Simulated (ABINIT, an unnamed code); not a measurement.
# Phonons of Na computed with ABINIT and the unnamed code

Na in the cubic space group Im3̄m. All runs use PBEsol. The cells differ a little: a = 4.178 Å (ABINIT) and a = 4.170 Å (unnamed code).

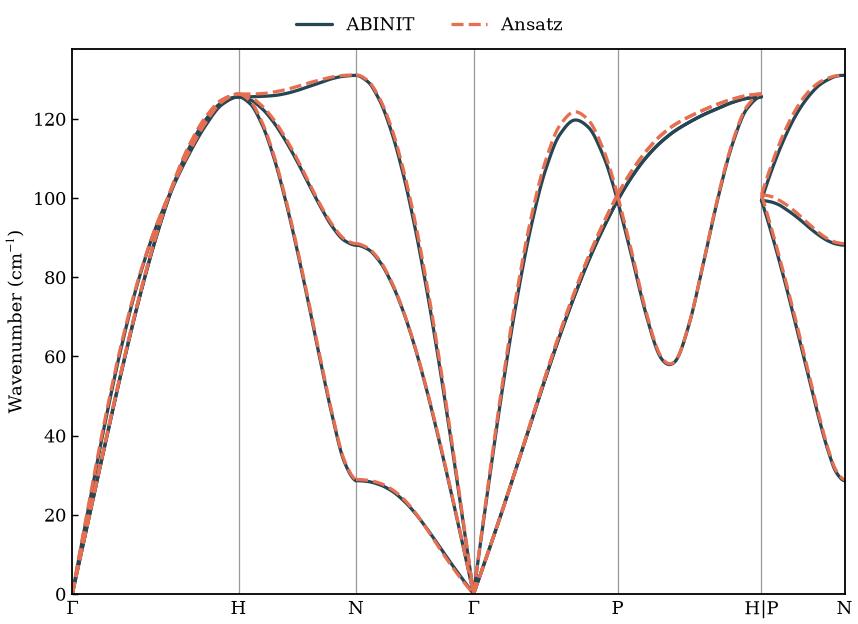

The largest difference at the labelled points that lie on all the meshes is 1.4 cm⁻¹, at P between ABINIT and the unnamed code: 1.1 % of the highest frequency. Besides the program, at least the pseudopotentials, the smearing, the cutoffs and the k-point meshes differ between the runs.

Wall times in the study that this comes from, which may hold more runs than are used here (PBEsol, Na, 1 atom), on shared hosts:

| program | run | k-mesh | cutoff | q-mesh | hardware | wall time |
| --- | --- | --- | --- | --- | --- | --- |
| unnamed code | DFPT phonons | 16×16×16 | 420 eV | 4×4×4 | 4 threads of Arm Neoverse V2 | 72 s |

Each time is that of one step. Some steps read the files of earlier runs, which need not all be listed here.
